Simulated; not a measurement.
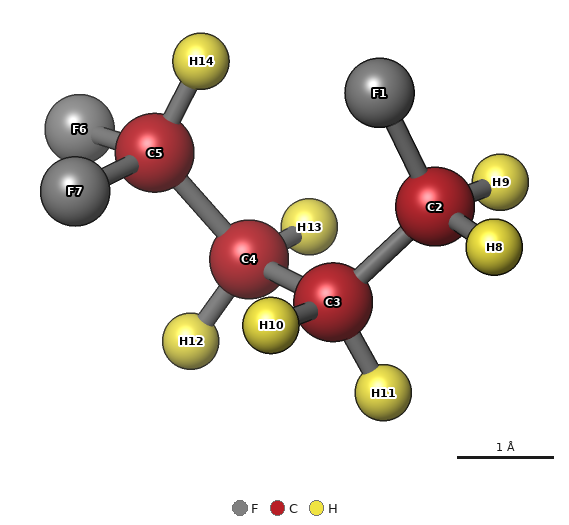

The structure as given in the input (ball-and-stick view, seen at a tilt; atoms are numbered from 1 in the order of the input).

# Run report: C$_{4}$H$_{7}$F$_{3}$, geometry relaxation

- system: C$_{4}$H$_{7}$F$_{3}$, SMILES FCCCC(F)F
- method: RKS PBE0-D4/def2-TZVP

The geometry: PBE-D4/def2-SVP start. Figures and captions count atoms from 1; the log counts them from 0 in places.

### The input
```yaml
crystal:
  periodic: [false, false, false]
  atoms:
    - {symbol: F, position_ang: [-0.154591, 0.931224, -1.836473]}
    - {symbol: C, position_ang: [-0.611674, -0.359817, -1.566859]}
    - {symbol: C, position_ang: [0.094800, -0.949463, -0.357927]}
    - {symbol: C, position_ang: [-0.136678, -0.205420, 0.961682]}
    - {symbol: C, position_ang: [0.546165, 1.149579, 1.056153]}
    - {symbol: F, position_ang: [0.339904, 1.671306, 2.308247]}
    - {symbol: F, position_ang: [1.900149, 0.995746, 0.884947]}
    - {symbol: H, position_ang: [-0.426465, -0.985394, -2.468312]}
    - {symbol: H, position_ang: [-1.712748, -0.305986, -1.400476]}
    - {symbol: H, position_ang: [1.184957, -1.002582, -0.562338]}
    - {symbol: H, position_ang: [-0.255211, -1.998153, -0.249811]}
    - {symbol: H, position_ang: [0.252410, -0.805069, 1.810815]}
    - {symbol: H, position_ang: [-1.222426, -0.052530, 1.144431]}
    - {symbol: H, position_ang: [0.188508, 1.887259, 0.304921]}
basis:
  gaussian: {orbitals: def2-TZVP}
hamiltonian: {xc: pbe0, dispersion: d4}
relax: {f_tol: 0.005, max_steps: 150}
```

Launch command:
```bash
dft run in.yaml --threads 4 --pin off --events-out ev --progress --plain --max-ram 11315MiB
```

### The program's output
```
Functional definition: PBE0
  name "PBE0"
  cite "Adamo & Barone, J. Chem. Phys. 110, 6158 (1999) doi:10.1063/1.478522"
  cite "Perdew, Burke & Ernzerhof, Phys. Rev. Lett. 77, 3865 (1996) doi:10.1103/PhysRevLett.77.3865"
  parent pbe
  parameter a = 0.25
  parameter kappa = 0.804
  parameter beta = 0.06672455060314922
  exchange = (1 - a)*pbe_x(kappa = kappa, mu = beta*pi^2/3) + a*exact_x
  correlation = pbe_c(beta = beta)
1496 factors; their error is unknown
mean field evaluation 1: about -12398.8051 eV, gradient 5.6e1 eV
mean field evaluation 2: about -12397.3942 eV, gradient 6.1e1 eV
mean field evaluation 4: about -12405.2772 eV, gradient 2.0e0 eV
mean field evaluation 8: about -12405.2823 eV, gradient 3.6e-2 eV
mean field evaluation 16: about -12405.2864 eV, gradient 6.8e-4 eV
mean field -12405.28639375 eV, -455.8858663650 hartree, gradient 2.6e-5 eV, S^2 0.000000; 0 other end points of the search recorded, 0 dependent functions left out
the calculation of the forces begins
reference -12405.28642135 eV, -455.8858673793 hartree; 29, 29 occupied and 230, 230 virtual orbitals, 1496 factors
relax step   1: F+E_penalty+E_count = -12405.49882183 eV  Δ(F+E_penalty+E_count) = +0.000e0 eV  max|allowed force component| = 6.100e-1 eV/Å  Δτ_max = 0.0000 Å  (29 SCF iters, accepted)
these checks for a lower state are left out or cut short: starts, cluster_reference, orbital_swaps, neighbouring_geometries, increment
1496 factors; their error is unknown
mean field -12405.33826373 eV, -455.8877725519 hartree, gradient 1.6e-5 eV, S^2 0.000000; 0 other end points of the search recorded, 0 dependent functions left out
the calculation of the forces begins
reference -12405.33829108 eV, -455.8877735570 hartree; 29, 29 occupied and 230, 230 virtual orbitals, 1496 factors
relax step   2: F+E_penalty+E_count = -12405.55128467 eV  Δ(F+E_penalty+E_count) = -5.246e-2 eV  max|allowed force component| = 1.990e-1 eV/Å  Δτ_max = 0.0233 Å  (31 SCF iters, accepted)
these checks for a lower state are left out or cut short: starts, cluster_reference, orbital_swaps, neighbouring_geometries, increment
1496 factors; their error is unknown
mean field evaluation 32: about -12405.3436 eV, gradient 1.6e-5 eV
mean field -12405.34360566 eV, -455.8879688641 hartree, gradient 1.6e-5 eV, S^2 0.000000; 0 other end points of the search recorded, 0 dependent functions left out
the calculation of the forces begins
reference -12405.34363291 eV, -455.8879698656 hartree; 29, 29 occupied and 230, 230 virtual orbitals, 1496 factors
relax step   3: F+E_penalty+E_count = -12405.55673499 eV  Δ(F+E_penalty+E_count) = -5.450e-3 eV  max|allowed force component| = 3.805e-2 eV/Å  Δτ_max = 0.0166 Å  (31 SCF iters, accepted)
these checks for a lower state are left out or cut short: starts, cluster_reference, orbital_swaps, neighbouring_geometries, increment
1496 factors; their error is unknown
mean field -12405.34395219 eV, -455.8879815990 hartree, gradient 1.6e-5 eV, S^2 0.000000; 0 other end points of the search recorded, 0 dependent functions left out
the calculation of the forces begins
reference -12405.34397944 eV, -455.8879826004 hartree; 29, 29 occupied and 230, 230 virtual orbitals, 1496 factors
relax step   4: F+E_penalty+E_count = -12405.55706534 eV  Δ(F+E_penalty+E_count) = -3.304e-4 eV  max|allowed force component| = 1.330e-2 eV/Å  Δτ_max = 0.0099 Å  (31 SCF iters, accepted)
these checks for a lower state are left out or cut short: starts, cluster_reference, orbital_swaps, neighbouring_geometries, increment
1496 factors; their error is unknown
mean field -12405.34479167 eV, -455.8880124491 hartree, gradient 1.6e-5 eV, S^2 0.000000; 0 other end points of the search recorded, 0 dependent functions left out
the calculation of the forces begins
reference -12405.34481891 eV, -455.8880134501 hartree; 29, 29 occupied and 230, 230 virtual orbitals, 1496 factors
relax step   5: F+E_penalty+E_count = -12405.55762774 eV  Δ(F+E_penalty+E_count) = -5.624e-4 eV  max|allowed force component| = 1.659e-2 eV/Å  Δτ_max = 0.0354 Å  (30 SCF iters, accepted)
these checks for a lower state are left out or cut short: starts, cluster_reference, orbital_swaps, neighbouring_geometries, increment
1496 factors; their error is unknown
mean field -12405.34524464 eV, -455.8880290956 hartree, gradient 1.6e-5 eV, S^2 0.000000; 0 other end points of the search recorded, 0 dependent functions left out
the calculation of the forces begins
reference -12405.34527186 eV, -455.8880300958 hartree; 29, 29 occupied and 230, 230 virtual orbitals, 1496 factors
relax step   6: F+E_penalty+E_count = -12405.55782411 eV  Δ(F+E_penalty+E_count) = -1.964e-4 eV  max|allowed force component| = 1.717e-2 eV/Å  Δτ_max = 0.0379 Å  (30 SCF iters, accepted)
these checks for a lower state are left out or cut short: starts, cluster_reference, orbital_swaps, neighbouring_geometries, increment
1496 factors; their error is unknown
mean field -12405.34522886 eV, -455.8880285155 hartree, gradient 1.6e-5 eV, S^2 0.000000; 0 other end points of the search recorded, 0 dependent functions left out
the calculation of the forces begins
reference -12405.34525607 eV, -455.8880295157 hartree; 29, 29 occupied and 230, 230 virtual orbitals, 1496 factors
relax step   7: F+E_penalty+E_count = -12405.55783594 eV  Δ(F+E_penalty+E_count) = -1.184e-5 eV  max|allowed force component| = 2.656e-3 eV/Å  Δτ_max = 0.0014 Å  (32 SCF iters, accepted)
1496 factors; their error is unknown
mean field evaluation 64: about -12405.3447 eV, gradient 6.3e-1 eV
```

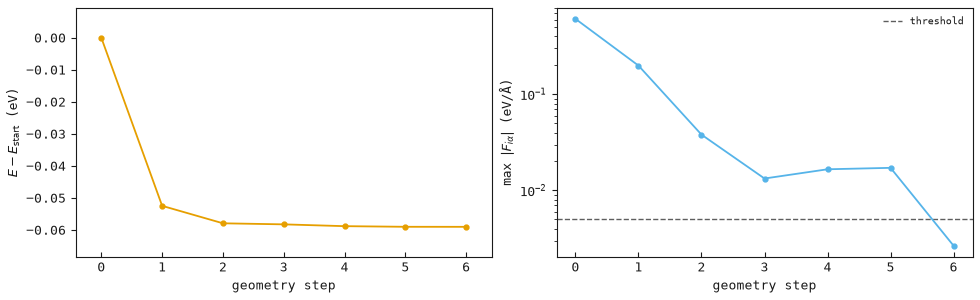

Progress of the relaxation, step by step (the first geometry is step 0 here and step 1 in the log).

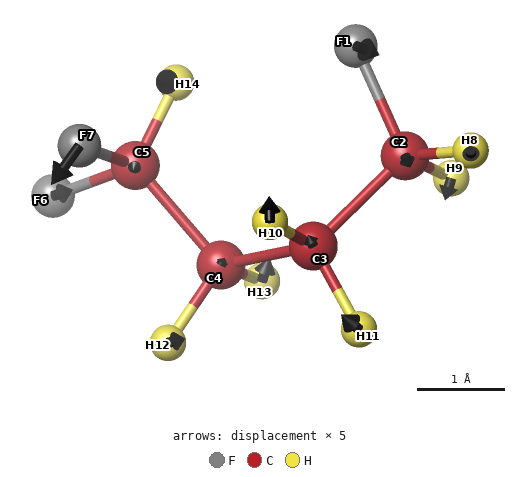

The starting structure with the displacements as black arrows, magnified 5 times (ball-and-stick view, seen at a tilt). The two geometries are laid on each other by the best rigid fit. After 6 geometry steps the energy has fallen by 0.059 eV. The largest force component goes from 0.61 to 0.0027 eV/Å. The largest move after the best rigid fit is that of F7, 0.11 Å. By element the largest moves are F 0.11 Å, H 0.10 Å, C 0.03 Å. Distances before and after: C2–H9 1.115 → 1.095 Å, C2–H8 1.113 → 1.094 Å, C2–C3 1.519 → 1.507 Å, C5–F6 1.372 → 1.361 Å. (Atoms are counted from 1 in the order of the input.)

```
mean field -12405.34522886 eV, -455.8880285155 hartree, gradient 1.6e-5 eV, S^2 0.000000; 1 other end points of the search recorded, 0 dependent functions left out
the calculation of the forces begins
reference -12405.34525607 eV, -455.8880295157 hartree; 29, 29 occupied and 230, 230 virtual orbitals, 1496 factors
Total energy: -12405.55786316 eV, -455.8958426820 hartree
Atom 0 at    -0.227400     0.916046    -1.844070 Å, force    -0.000838    -0.000620    -0.000921 eV/Å
Atom 1 at    -0.636716    -0.378260    -1.552909 Å, force     0.000156     0.001375    -0.000319 eV/Å
Atom 2 at     0.113692    -0.928690    -0.367462 Å, force     0.001145    -0.001136     0.000007 eV/Å
Atom 3 at    -0.136940    -0.196731     0.944569 Å, force    -0.001560     0.000578    -0.000471 eV/Å
Atom 4 at     0.562674     1.132888     1.058123 Å, force    -0.000013     0.001970    -0.000655 eV/Å
Atom 5 at     0.295656     1.677136     2.277066 Å, force     0.000431    -0.000604    -0.000997 eV/Å
Atom 6 at     1.911283     0.955598     0.990061 Å, force     0.001515     0.000184     0.000340 eV/Å
Atom 7 at    -0.457542    -0.984546    -2.445197 Å, force    -0.000223     0.000678     0.001005 eV/Å
Atom 8 at    -1.714332    -0.340809    -1.359966 Å, force     0.001389    -0.000672    -0.000148 eV/Å
Atom 9 at     1.184590    -0.946288    -0.588905 Å, force    -0.001608    -0.000128     0.000411 eV/Å
Atom 10 at    -0.197335    -1.972377    -0.254226 Å, force     0.000117     0.000710     0.000347 eV/Å
Atom 11 at     0.212178    -0.801078     1.786582 Å, force     0.000115     0.000840    -0.000821 eV/Å
Atom 12 at    -1.207426    -0.023289     1.091746 Å, force    -0.000310    -0.000520    -0.000057 eV/Å
Atom 13 at     0.284719     1.861100     0.293589 Å, force    -0.000316    -0.002656     0.002280 eV/Å
Dipole moment:    -0.375419    -0.538280    -0.217412 e Å
```

### Trajectory as extended XYZ (Å, eV, eV/Å), 7 frames, from step=1 to step=7
```
14
Properties=species:S:1:pos:R:3:forces:R:3 step=1 energy=-12405.49882
F    -0.1546    0.9312   -1.8365   -0.1626  -0.4124   0.0524
C    -0.6117   -0.3598   -1.5669   -0.2863  -0.3004  -0.0985
C     0.0948   -0.9495   -0.3579    0.3178  -0.1035  -0.0585
C    -0.1367   -0.2054    0.9617   -0.1771  -0.0472   0.3415
C     0.5462    1.1496    1.0562   -0.1234   0.0748  -0.2982
F     0.3399    1.6713    2.3082    0.1805  -0.2027  -0.5027
F     1.9001    0.9957    0.8849   -0.5309   0.1445   0.1868
H    -0.4265   -0.9854   -2.4683   -0.0605   0.4169   0.4591
H    -1.7127   -0.3060   -1.4005    0.6100   0.0756  -0.0928
H     1.1850   -1.0026   -0.5623   -0.5244   0.0154   0.0762
H    -0.2552   -1.9982   -0.2498    0.1239   0.5089  -0.0553
H     0.2524   -0.8051    1.8108   -0.1814   0.2484  -0.4120
H    -1.2224   -0.0525    1.1444    0.5314  -0.0464  -0.1021
H     0.1885    1.8873    0.3049    0.2831  -0.3720   0.5041
14
Properties=species:S:1:pos:R:3:forces:R:3 step=2 energy=-12405.55128
F    -0.1633    0.9151   -1.8406   -0.0402  -0.0752   0.0001
C    -0.6159   -0.3678   -1.5573   -0.0552  -0.0800  -0.0222
C     0.1043   -0.9415   -0.3585    0.0133  -0.0656  -0.0395
C    -0.1376   -0.2051    0.9552   -0.0210   0.0443   0.0641
C     0.5424    1.1421    1.0497    0.0371   0.0038  -0.0079
F     0.3321    1.6607    2.2948    0.0400  -0.0513  -0.1534
F     1.8924    0.9931    0.9015   -0.1990   0.0348   0.0503
H    -0.4390   -0.9831   -2.4506   -0.0240   0.1093   0.1455
H    -1.7011   -0.3013   -1.3829    0.1912   0.0007  -0.0134
H     1.1816   -0.9919   -0.5671   -0.1674   0.0184   0.0229
H    -0.2423   -1.9788   -0.2486    0.0505   0.1269  -0.0151
H     0.2395   -0.8033    1.7958   -0.0459   0.0959  -0.1231
H    -1.2125   -0.0491    1.1257    0.1595  -0.0224  -0.0420
H     0.2065    1.8817    0.3120    0.0611  -0.1397   0.1336
14
Properties=species:S:1:pos:R:3:forces:R:3 step=3 energy=-12405.55674
F    -0.1718    0.9111   -1.8458    0.0011  -0.0056   0.0060
C    -0.6182   -0.3707   -1.5543   -0.0031   0.0012   0.0051
C     0.1052   -0.9388   -0.3605    0.0000   0.0226  -0.0049
C    -0.1365   -0.2021    0.9500    0.0039   0.0041   0.0080
C     0.5446    1.1382    1.0519    0.0380   0.0018   0.0015
F     0.3254    1.6591    2.2911   -0.0069  -0.0138  -0.0182
F     1.8919    0.9890    0.9176   -0.0224  -0.0059   0.0146
H    -0.4461   -0.9844   -2.4424    0.0004  -0.0075  -0.0110
H    -1.6959   -0.3047   -1.3730   -0.0186   0.0040   0.0026
H     1.1765   -0.9824   -0.5721    0.0235  -0.0032  -0.0052
H    -0.2336   -1.9740   -0.2493    0.0033   0.0001   0.0020
H     0.2343   -0.7979    1.7882    0.0007  -0.0180   0.0128
H    -1.2068   -0.0445    1.1130   -0.0130   0.0044   0.0040
H     0.2182    1.8728    0.3144   -0.0068   0.0157  -0.0172
14
Properties=species:S:1:pos:R:3:forces:R:3 step=4 energy=-12405.55707
F    -0.1764    0.9106   -1.8465   -0.0005   0.0059  -0.0018
C    -0.6207   -0.3714   -1.5536    0.0030   0.0004   0.0028
C     0.1074   -0.9369   -0.3614   -0.0077   0.0011  -0.0015
C    -0.1364   -0.2018    0.9495    0.0027   0.0012  -0.0049
C     0.5465    1.1374    1.0519    0.0133  -0.0031   0.0092
F     0.3206    1.6598    2.2887   -0.0060   0.0078   0.0014
F     1.8937    0.9849    0.9265   -0.0001  -0.0030   0.0063
H    -0.4498   -0.9853   -2.4420   -0.0018  -0.0043  -0.0057
H    -1.6983   -0.3062   -1.3695   -0.0068  -0.0007   0.0028
H     1.1791   -0.9776   -0.5744    0.0050   0.0021  -0.0034
H    -0.2281   -1.9730   -0.2496    0.0039  -0.0080  -0.0004
H     0.2311   -0.7993    1.7885    0.0008  -0.0034   0.0024
H    -1.2071   -0.0423    1.1099   -0.0048   0.0016   0.0014
H     0.2255    1.8717    0.3109   -0.0011   0.0025  -0.0086
14
Properties=species:S:1:pos:R:3:forces:R:3 step=5 energy=-12405.55763
F    -0.2016    0.9134   -1.8454   -0.0046  -0.0031   0.0005
C    -0.6288   -0.3749   -1.5534    0.0013   0.0008  -0.0049
C     0.1100   -0.9329   -0.3644    0.0019  -0.0003   0.0002
C    -0.1367   -0.1993    0.9473    0.0022   0.0035  -0.0033
C     0.5548    1.1353    1.0555   -0.0095   0.0124  -0.0166
F     0.3083    1.6688    2.2835   -0.0006  -0.0014   0.0018
F     1.9027    0.9706    0.9577    0.0140  -0.0065   0.0095
H    -0.4532   -0.9851   -2.4437   -0.0009   0.0005   0.0010
H    -1.7068   -0.3239   -1.3660    0.0000   0.0023   0.0030
H     1.1814   -0.9618   -0.5818    0.0000  -0.0002  -0.0001
H    -0.2129   -1.9732   -0.2519    0.0025   0.0025   0.0002
H     0.2216   -0.8005    1.7875    0.0040  -0.0029   0.0036
H    -1.2072   -0.0332    1.1018   -0.0067   0.0034  -0.0006
H     0.2555    1.8672    0.3024   -0.0036  -0.0110   0.0056
14
Properties=species:S:1:pos:R:3:forces:R:3 step=6 energy=-12405.55782
F    -0.2276    0.9158   -1.8455   -0.0015  -0.0050   0.0026
C    -0.6370   -0.3784   -1.5531   -0.0017   0.0022  -0.0022
C     0.1138   -0.9283   -0.3676    0.0005  -0.0019  -0.0014
C    -0.1370   -0.1965    0.9445    0.0015  -0.0027   0.0030
C     0.5631    1.1329    1.0584    0.0005  -0.0004   0.0055
F     0.2950    1.6767    2.2776    0.0075  -0.0010  -0.0111
F     1.9120    0.9553    0.9910   -0.0172   0.0041   0.0021
H    -0.4582   -0.9853   -2.4450    0.0001   0.0014   0.0015
H    -1.7146   -0.3406   -1.3599    0.0045  -0.0006   0.0003
H     1.1847   -0.9455   -0.5893   -0.0032   0.0000   0.0014
H    -0.1966   -1.9722   -0.2540    0.0000   0.0028  -0.0018
H     0.2121   -0.8011    1.7865   -0.0019   0.0033  -0.0038
H    -1.2077   -0.0230    1.0917    0.0061   0.0000  -0.0014
H     0.2852    1.8611    0.2937    0.0048  -0.0022   0.0053
14
Properties=species:S:1:pos:R:3:forces:R:3 step=7 energy=-12405.55784
F    -0.2274    0.9160   -1.8441   -0.0008  -0.0006  -0.0009
C    -0.6367   -0.3783   -1.5529    0.0002   0.0014  -0.0003
C     0.1137   -0.9287   -0.3675    0.0011  -0.0011   0.0000
C    -0.1369   -0.1967    0.9446   -0.0016   0.0006  -0.0005
C     0.5627    1.1329    1.0581    0.0000   0.0020  -0.0007
F     0.2957    1.6771    2.2771    0.0004  -0.0006  -0.0010
F     1.9113    0.9556    0.9901    0.0015   0.0002   0.0003
H    -0.4575   -0.9845   -2.4452   -0.0002   0.0007   0.0010
H    -1.7143   -0.3408   -1.3600    0.0014  -0.0007  -0.0001
H     1.1846   -0.9463   -0.5889   -0.0016  -0.0001   0.0004
H    -0.1973   -1.9724   -0.2542    0.0001   0.0007   0.0003
H     0.2122   -0.8011    1.7866    0.0001   0.0008  -0.0008
H    -1.2074   -0.0233    1.0917   -0.0003  -0.0005  -0.0001
H     0.2847    1.8611    0.2936   -0.0003  -0.0027   0.0023
```

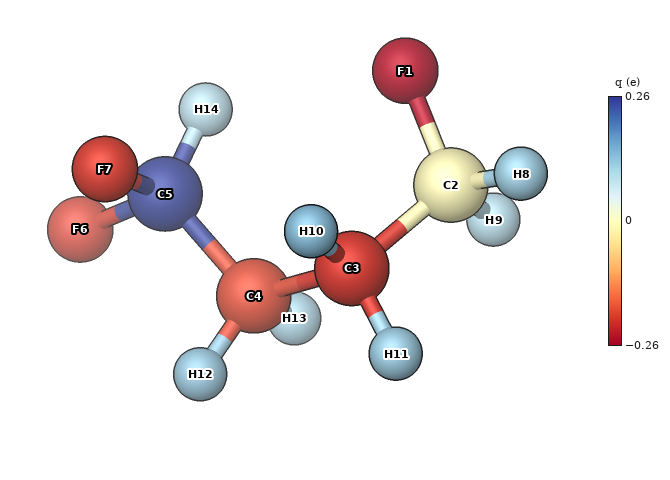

Mulliken charges, as the colour of each atom (ball-and-stick view, seen at a tilt; atoms are numbered from 1 in the order of the input; Mulliken charges depend strongly on the basis). By element: F −0.24 to −0.20, C −0.21 to +0.25 and H +0.09 to +0.13 e.

### Results in brief

| quantity | value |
| --- | --- |
| outcome | converged |
| total energy | −12405.5579 eV |
| mean-field energy | −12405.3453 eV |
| dispersion energy | −0.2126 eV |
| SCF solution under orbital rotations | stable |
| largest force (length of the vector) at the end | 0.004 eV/Å |
| dipole moment | 3.32 D |
| hardware | 4 threads of Arm Neoverse V2, 23 GiB of memory available, shared host |
| wall time | 39 s (CPU time 2.5 min) |
| peak memory | 0.8 GiB |
